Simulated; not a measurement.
# FeCu₂GeS₄: which moments are parallel?

FeCu₂GeS₄ (space group I4̄, No. 82). Collinear spins, PBEsol+U. Arrows show the moments; their direction in space is only a way to draw them. Other atoms are drawn small. Thin lines mark a cell that repeats in the calculation.

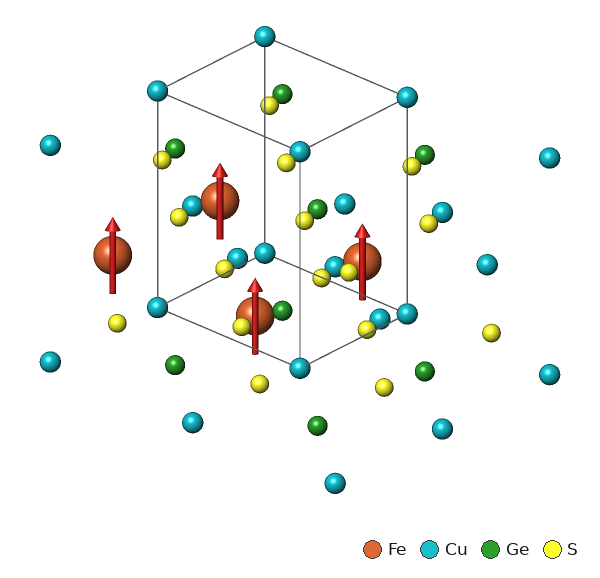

The Fe atoms carry 3.38 μB each, as the program attributes them to the atoms. The cell that ran holds one such atom, so the moments of all Fe atoms are parallel by construction. Whether this order is the lowest in energy takes runs of other orders to tell.

Measured cost: 58 s on 4 threads of Arm Neoverse V1, shared host (SCF, PBEsol+U, spin-polarised, FeCu2GeS4, 8 atoms, k-mesh 8×8×8, cutoff 420 eV).
